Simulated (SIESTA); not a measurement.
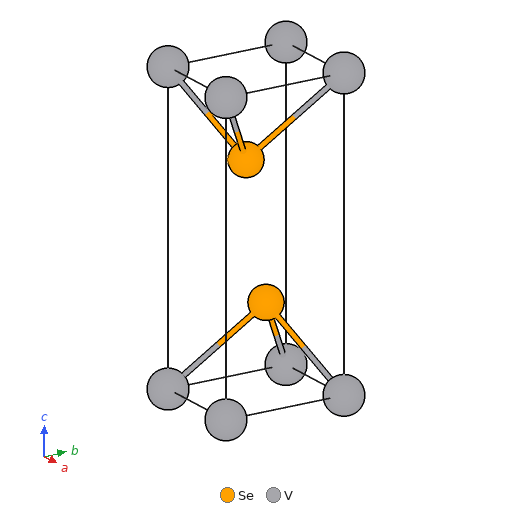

System: VSe₂, space group P-3m1 (No. 164). The picture shows the conventional cell.

Structure:
```xyz
3
Lattice="3.3550 0.0000 0.0000 -1.6775 2.9055 0.0000 0.0000 0.0000 6.1340" Properties=species:S:1:pos:R:3 pbc="T T T"
Se    1.6775    0.9685    4.6005
Se    0.0000    1.9370    1.5335
V     0.0000    0.0000    0.0000
```

Computed with SIESTA 5.4.2: DFT in numerical atomic orbitals with pseudopotentials, collinear spins; energies at scaled volumes of the given cell, shape and fractions fixed, counted from the fit's minimum, third-order Birch-Murnaghan fit. Level: BLYP with D3(BJ), collinear spin.

```tsv
setting	value
k mesh	6×6×4
occupations	Fermi–Dirac
smearing width	0.05 eV
potentials	PseudoDojo 0.4 standard, converted to PSML, two zetas on semicore shells
program settings	basis DZP, mesh cutoff 800 Ry
```

Predict the energy against volume. The volume takes the values 18.74, 19.13, 19.53, 19.93, 20.33, 20.73, 21.13 Å³/atom.

A third-order Birch–Murnaghan fit gives V0 = 20.49 Å³/atom, B0 = 82.9 GPa and B′ = 5.4. The energy is 47.22 meV/atom at volume 18.74 Å³/atom and 4.74 meV/atom at 21.13 Å³/atom; the lowest computed point is at volume 20.33 Å³/atom (0.41 meV/atom).

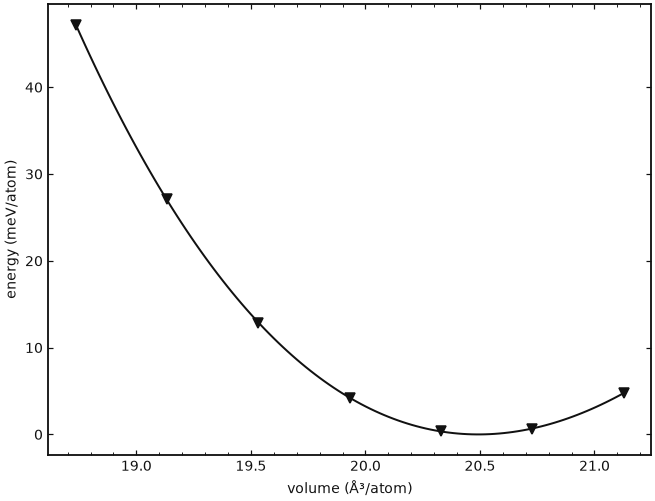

Keep in mind: shape and atomic fractions are frozen while scaling, which makes layered, chain and framework solids too stiff.

The BLYP+D3(BJ) equation of state behind this (3 atoms in its input) took 12 min (wall time) on one thread of Intel Xeon Platinum 8488C (Sapphire Rapids). The host was shared with other jobs.
